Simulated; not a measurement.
Single-point calculation of NiP2H8 (charge +1)

System: NiP2H8 (cis-NiH2(PH3)2), charge +1, multiplicity 2.
Method: UKS PBE0-D4/def2-SVP.

The geometry comes from this level: PBE-D4/def2-SVP.

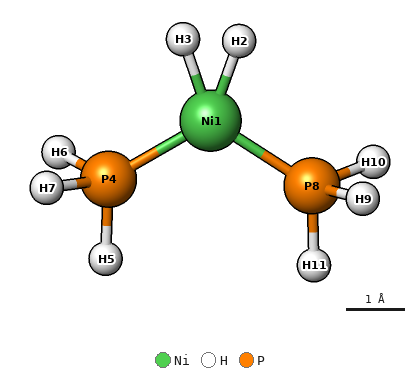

Figure 1. The structure (ball-and-stick view, seen at a tilt; atoms are numbered from 1 in the order of the input). Sticks mark near contacts.

### Key numbers

```csv
quantity,value
outcome,converged
total energy,−59719.3088 eV
mean-field energy,−59719.1167 eV
dispersion energy,−0.1921 eV
⟨S²⟩,0.756
SCF solution under orbital rotations,stable
HOMO (either spin),−12.35 eV
LUMO (either spin),−7.69 eV
hardware,"4 threads of Arm Neoverse V1, 23 GiB of memory available, shared host"
wall time,9 s (CPU time 33 s)
peak memory,0.36 GiB
```

### The input
```yaml
crystal:
  periodic: [false, false, false]
  atoms:
    - {symbol: Ni, position_ang: [0.543604, 0.542014, 0.028334]}
    - {symbol: H, position_ang: [1.925326, 1.230394, 0.067314]}
    - {symbol: H, position_ang: [1.235502, 1.921224, 0.088921]}
    - {symbol: P, position_ang: [-1.505819, 0.999693, 0.025820]}
    - {symbol: H, position_ang: [-2.558010, 0.009494, -0.009461]}
    - {symbol: H, position_ang: [-2.091416, 1.810849, -1.014145]}
    - {symbol: H, position_ang: [-2.109421, 1.754695, 1.097245]}
    - {symbol: P, position_ang: [0.997158, -1.506882, -0.049358]}
    - {symbol: H, position_ang: [1.771343, -2.145612, 0.987498]}
    - {symbol: H, position_ang: [1.787204, -2.059698, -1.122925]}
    - {symbol: H, position_ang: [0.004518, -2.556171, -0.099243]}
basis:
  gaussian: {orbitals: def2-SVP}
total_charge: 1
magnetization: {spin_polarized: true, initial_magnetization: 1}
hamiltonian: {xc: pbe0, dispersion: d4}
output: {orbitals: {seedname: orbitals}}
```

Launch command:
```bash
dft run in.yaml --threads 4 --pin off --events-out ev --progress --plain --max-ram 3916MiB
```

### Log
```
Functional definition: PBE0
  name "PBE0"
  cite "Adamo & Barone, J. Chem. Phys. 110, 6158 (1999) doi:10.1063/1.478522"
  cite "Perdew, Burke & Ernzerhof, Phys. Rev. Lett. 77, 3865 (1996) doi:10.1103/PhysRevLett.77.3865"
  parent pbe
  parameter a = 0.25
  parameter kappa = 0.804
  parameter beta = 0.06672455060314922
  exchange = (1 - a)*pbe_x(kappa = kappa, mu = beta*pi^2/3) + a*exact_x
  correlation = pbe_c(beta = beta)
1071 factors; integrals over basis functions are off by at most 1.3e-3 eV
mean field evaluation 1: about -59685.5527 eV, gradient 9.8e1 eV
mean field evaluation 2: about -58900.6019 eV, gradient 2.8e2 eV
mean field evaluation 4: about -59715.2569 eV, gradient 2.8e1 eV
mean field evaluation 8: about -59718.0673 eV, gradient 2.9e-1 eV
mean field evaluation 16: about -59718.2488 eV, gradient 8.9e-3 eV
mean field evaluation 32: about -59719.1166 eV, gradient 8.6e-6 eV
mean field -59719.11661444 eV, -2194.6370565096 hartree, gradient 8.6e-6 eV, S^2 0.756380; 6 other end points of the search recorded, 0 dependent functions left out
reference -59719.11665286 eV, -2194.6370579215 hartree; 33, 32 occupied and 74, 75 virtual orbitals, 1071 factors
Total energy: -59719.30876983 eV, -2194.6441180898 hartree
```

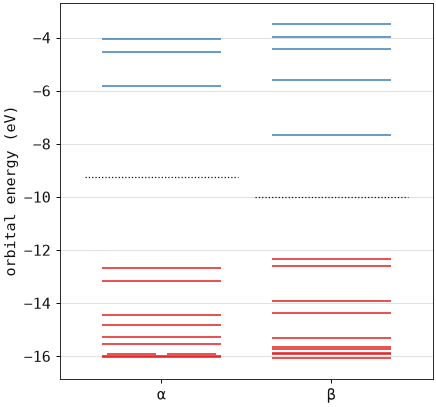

Figure 2. Orbital energies near the frontier for α and β spins; the dotted line parts filled from empty levels, and levels within 0.02 eV of each other stand side by side. α: highest filled −12.67 eV, lowest empty −5.81 eV, 6.86 eV apart; β: highest filled −12.35 eV, lowest empty −7.69 eV, 4.66 eV apart.
